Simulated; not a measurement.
# BHF (doublet): correlated methods under varied settings

Aim: run BHF (doublet) at one geometry under a spread of methods and options, and see what each costs and gives.

Computed with an electronic-structure code, Gaussian basis. Level: the settings change from run to run.

31 further runs of the same task are left out: 12 for a known fault of the program, 8 that didn't finish, 11 set aside as unsound or not needed. Runs told in other sessions of the task aren't counted.

**1. The system**

The geometry is a PBE0/def2-TZVP stationary point (not a proven minimum).

3 atoms, charge 0, spin multiplicity 2.

Atoms are counted from 1 here; the program's logs count them from 0.

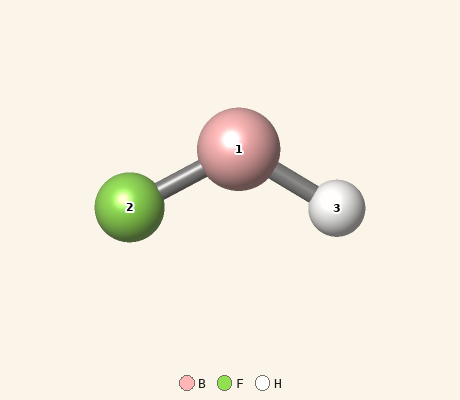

The geometry (boron pink, fluorine green, hydrogen white); atoms are numbered from 1 in the order of the file.

**2. NEVPT4(SD)(7,4)/6-31G***

File in.yaml:

```yaml
crystal:
  periodic: [false, false, false]
  atoms:
    - {symbol: B, position_ang: [0.000000, -0.193343, 0.758138]}
    - {symbol: F, position_ang: [0.000000, 0.073312, -0.515115]}
    - {symbol: H, position_ang: [0.000000, 0.691921, 1.577603]}
basis:
  gaussian: {orbitals: "6-31G*"}
magnetization: {spin_polarized: false, initial_magnetization: 1}
correlation: {method: fic_nevpt4_sd, electrons: outside_noble_gas, active_space: {window: {electrons: 7, orbitals: 4}}}
```

Started as:

```console
$ dft run in.yaml --threads 1 --pin off --events-out ev --progress --plain --max-ram 2393MiB
```

Output:

```text
Functional definition: HF
  name "HF"
  cite "Fock, Z. Phys. 61, 126 (1930) doi:10.1007/BF01340294"
  parent pbe
  exchange = exact_x
  correlation = 0
299 factors; integrals over basis functions are off by at most 1.2e-3 eV
mean field evaluation 1: about -3391.3244 eV, gradient 2.1e1 eV
mean field evaluation 2: about -3391.3282 eV, gradient 2.1e1 eV
mean field evaluation 4: about -3392.6494 eV, gradient 2.1e0 eV
mean field evaluation 8: about -3392.6863 eV, gradient 9.9e-2 eV
mean field -3392.68631975 eV, -124.6789226054 hartree, gradient 1.8e-6 eV, S^2 0.750000; 0 other end points of the search recorded, 0 dependent functions left out
reference -3392.68631975 eV, -124.6789226054 hartree; 8, 7 occupied and 24, 25 virtual orbitals, 299 factors
state -3392.68631975 eV, -124.6789226054 hartree
state -3392.68631975 eV, -124.6789226054 hartree; corrected -3399.15841852 eV, -124.9167678481 hartree
WARN: 3 active orbitals are nearly empty or full. The corrections depend on them more than the energy does, and are more stable in an active space without them
Total energy: -3399.15841852 eV, -124.9167678481 hartree
```

It took 0.6 s on 1 thread of Arm Neoverse V1, shared host.

From the report: 3 determinants; active occupations 2.00, 2.00, 2.00, 1.00. The report marks this result as in doubt.

**3. MP2 on UHF/cc-pVDZ**

File in.yaml:

```yaml
crystal:
  periodic: [false, false, false]
  atoms:
    - {symbol: B, position_ang: [0.000000, -0.193343, 0.758138]}
    - {symbol: F, position_ang: [0.000000, 0.073312, -0.515115]}
    - {symbol: H, position_ang: [0.000000, 0.691921, 1.577603]}
basis:
  gaussian: {orbitals: cc-pVDZ}
magnetization: {spin_polarized: true, initial_magnetization: 1}
correlation: {method: mp2, electrons: outside_noble_gas}
```

Launched as before.

Output:

```text
Functional definition: HF
  name "HF"
  cite "Fock, Z. Phys. 61, 126 (1930) doi:10.1007/BF01340294"
  parent pbe
  exchange = exact_x
  correlation = 0
304 factors; integrals over basis functions are off by at most 9.0e-4 eV
mean field evaluation 1: about -3391.4325 eV, gradient 1.5e1 eV
mean field evaluation 2: about -3391.4340 eV, gradient 1.5e1 eV
mean field evaluation 4: about -3392.7446 eV, gradient 2.2e0 eV
mean field evaluation 8: about -3392.8284 eV, gradient 1.2e-1 eV
mean field -3392.82867326 eV, -124.6841540004 hartree, gradient 8.3e-7 eV, S^2 0.752929; 0 other end points of the search recorded, 0 dependent functions left out
2 core orbitals not correlated: weight in the atoms' cores, before any rotation towards them, 1.000 or more for the frozen orbitals, at most 0.000 for the correlated occupied ones
reference -3392.82867326 eV, -124.6841540004 hartree; 6, 5 occupied and 25, 26 virtual orbitals, 304 factors
second order -6.82860892 eV of doubles, -0.00000000 eV of singles
Total energy: -3399.65728217 eV, -124.9351007494 hartree
```

Wall time 0.15 s (1 thread of Arm Neoverse V1, shared host).

From the report: ⟨S²⟩ of the determinant 0.753 (pure doublet: 0.75).

**4. BCCD on ROHF/cc-pVDZ**

File in.yaml:

```yaml
crystal:
  periodic: [false, false, false]
  atoms:
    - {symbol: B, position_ang: [0.000000, -0.193343, 0.758138]}
    - {symbol: F, position_ang: [0.000000, 0.073312, -0.515115]}
    - {symbol: H, position_ang: [0.000000, 0.691921, 1.577603]}
basis:
  gaussian: {orbitals: cc-pVDZ, point_charges: [{charge: 1.00, position_ang: [4.882, -0.509, -0.092]}]}
magnetization: {spin_polarized: false, initial_magnetization: 1}
correlation: {method: bccd, electrons: all}
output: {forces: true}
```

Launched as before.

Output, cut to the lines that bear on the results:

```text
Functional definition: HF
  name "HF"
  cite "Fock, Z. Phys. 61, 126 (1930) doi:10.1007/BF01340294"
  parent pbe
[...]
304 factors; integrals over basis functions are off by at most 9.0e-4 eV
[...]
mean field -3392.77009318 eV, -124.6820012220 hartree, gradient 2.5e-6 eV, S^2 0.750000; 1 other end points of the search recorded, 0 dependent functions left out
determinant -3392.77009318 eV, -124.6820012220 hartree, with singles and doubles -3400.09828635 eV, -124.9513073538 hartree
determinant -3390.13275891 eV, -124.5850809755 hartree, with singles and doubles -3397.77508812 eV, -124.8659313936 hartree
reference -3392.77009318 eV, -124.6820012220 hartree; 8, 7 occupied and 25, 26 virtual orbitals, 304 factors
second order -6.94077488 eV of doubles, -0.02206942 eV of singles
cycle   1  -7.30526733 eV  change    2.3e-2 eV  update   1.1e-2
[...]
cycle  12  -7.30477353 eV  change    1.9e-7 eV  update   1.0e-6
[...]
Total energy: -3400.07486670 eV, -124.9504466978 hartree
Atom 0 at     0.000000    -0.193343     0.758138 Å, force     0.048368    -0.328656     0.916778 eV/Å
Atom 1 at     0.000000     0.073312    -0.515115 Å, force     0.007345     0.189257    -1.111395 eV/Å
Atom 2 at     0.000000     0.691921     1.577603 Å, force    -0.061107     0.150428     0.207729 eV/Å
Dipole moment:    -0.079994     0.066451     0.089703 e Å
```

Run time: 3 s. Hardware: 1 thread of Arm Neoverse V1, shared host.

From the report: correlation -7.3048 eV; largest double amplitude 0.03.

**5. BCCD(T) on ROHF/6-31G***

File in.yaml:

```yaml
crystal:
  periodic: [false, false, false]
  atoms:
    - {symbol: B, position_ang: [0.000000, -0.193343, 0.758138]}
    - {symbol: F, position_ang: [0.000000, 0.073312, -0.515115]}
    - {symbol: H, position_ang: [0.000000, 0.691921, 1.577603]}
basis:
  gaussian: {orbitals: "6-31G*", point_charges: [{charge: -0.50, position_ang: [3.365, 0.678, 0.908]}]}
magnetization: {spin_polarized: false, initial_magnetization: 1}
correlation: {method: bccd_t, electrons: all}
output: {forces: true}
```

The command is unchanged.

Output, cut to the lines that bear on the results:

```text
Functional definition: HF
  name "HF"
  cite "Fock, Z. Phys. 61, 126 (1930) doi:10.1007/BF01340294"
  parent pbe
[...]
299 factors; integrals over basis functions are off by at most 1.2e-3 eV
[...]
mean field -3392.79574949 eV, -124.6829440741 hartree, gradient 1.9e-6 eV, S^2 0.750000; 1 other end points of the search recorded, 0 dependent functions left out
[...]
determinant -3392.79574949 eV, -124.6829440741 hartree, with singles and doubles -3399.49719066 eV, -124.9292174948 hartree
determinant -3389.82006905 eV, -124.5735898350 hartree, with singles and doubles -3396.90679306 eV, -124.8340221388 hartree
reference -3392.79574949 eV, -124.6829440741 hartree; 8, 7 occupied and 24, 25 virtual orbitals, 299 factors
second order -6.37717132 eV of doubles, -0.01900421 eV of singles
cycle   1  -6.67872168 eV  change    2.3e-2 eV  update   1.3e-2
[...]
cycle  10  -6.67284911 eV  change    6.2e-7 eV  update   1.4e-6
perturbative correction -0.16973550 eV, -0.0062376646 hartree
[...]
Total energy: -3399.63833410 eV, -124.9344044204 hartree
Atom 0 at     0.000000    -0.193343     0.758138 Å, force     0.124367    -0.087746     0.790313 eV/Å
Atom 1 at     0.000000     0.073312    -0.515115 Å, force    -0.023759     0.130072    -0.837531 eV/Å
Atom 2 at     0.000000     0.691921     1.577603 Å, force    -0.017768    -0.014318     0.046244 eV/Å
Dipole moment:     0.061625     0.055545     0.080694 e Å
```

Run time: 3.4 s. Hardware: 1 thread of Arm Neoverse V1, shared host.

From the report: correlation -6.8426 eV; largest double amplitude 0.04.

**6. CCSDT(Q)/B on UHF/cc-pVDZ**

File in.yaml:

```yaml
crystal:
  periodic: [false, false, false]
  atoms:
    - {symbol: B, position_ang: [0.000000, -0.193343, 0.758138]}
    - {symbol: F, position_ang: [0.000000, 0.073312, -0.515115]}
    - {symbol: H, position_ang: [0.000000, 0.691921, 1.577603]}
basis:
  gaussian: {orbitals: cc-pVDZ}
magnetization: {spin_polarized: true, initial_magnetization: 1}
correlation: {method: ccsdt_q_b, electrons: outside_noble_gas}
```

Same command.

Output, cut to the lines that bear on the results:

```text
Functional definition: HF
  name "HF"
  cite "Fock, Z. Phys. 61, 126 (1930) doi:10.1007/BF01340294"
  parent pbe
[...]
565 factors; integrals over basis functions are off by at most 2.0e-7 eV
[...]
mean field -3392.82871363 eV, -124.6841554840 hartree, gradient 8.3e-7 eV, S^2 0.752929; 1 other end points of the search recorded, 0 dependent functions left out
determinant -3392.82871363 eV, -124.6841554840 hartree, with singles and doubles -3400.02324064 eV, -124.9485494751 hartree
determinant -3390.23293367 eV, -124.5887623298 hartree, with singles and doubles -3397.59862432 eV, -124.8594464685 hartree
2 core orbitals not correlated: weight in the atoms' cores, before any rotation towards them, 1.000 or more for the frozen orbitals, at most 0.000 for the correlated occupied ones
reference -3392.82871363 eV, -124.6841554840 hartree; 6, 5 occupied and 25, 26 virtual orbitals, 565 factors
second order -6.82863161 eV of doubles, -0.00000000 eV of singles
cycle   1  -6.94138965 eV  change   -1.1e-1 eV  update   7.8e-2
[...]
cycle  16  -7.34636764 eV  change   -9.2e-7 eV  update   5.0e-7
perturbative correction -0.00947643 eV, -0.0003482525 hartree
Total energy: -3400.18455770 eV, -124.9544777675 hartree
```

It took 16 s on 1 thread of Arm Neoverse V1, shared host; peak memory 0.3 GiB.

From the report: ⟨S²⟩ of the determinant 0.753 (pure doublet: 0.75); correlation -7.3558 eV; T1 0.017; largest double amplitude 0.04.

**7. All runs side by side**

Where basis and cores are those of an earlier UCCSDT(Q)/cc-pVDZ run (-3400.1873 eV), and the records show the same count of frozen orbitals and kind of state, the miss against it is given; a blank cell means that this couldn't be shown. † marks a result that the program doubts.

| level | correlated | functions | energy (eV) | from UCCSDT(Q) (meV) | time |
| --- | --- | --- | --- | --- | --- |
| NEVPT4(SD)(7,4)/6-31G* † | outside noble gas | 32 | -3399.1584 |  | 0.6 s |
| MP2 on UHF/cc-pVDZ | outside noble gas | 33 | -3399.6573 | 530.0 | 0.15 s |
| BCCD on ROHF/cc-pVDZ (beside a point charge) | all | 33 | -3400.0749 |  | 3 s |
| BCCD(T) on ROHF/6-31G* (beside a point charge) | all | 32 | -3399.6383 |  | 3.4 s |
| CCSDT(Q)/B on UHF/cc-pVDZ | outside noble gas | 33 | -3400.1846 | 2.7 | 16 s |

**8. Results**

```
quantity                            value
    runs                                5
quickest       MP2 on UHF/cc-pVDZ, 0.15 s
 slowest  CCSDT(Q)/B on UHF/cc-pVDZ, 16 s
```

**Reading.** Total energies in different bases, with other cores or another treatment of relativity can't be set against each other. CCSDT(Q)/B on UHF/cc-pVDZ took 103 times as long as MP2 on UHF/cc-pVDZ; the jobs differ in more than the method. Among the correlated runs with a miss given, it spans +3 to +530 meV.
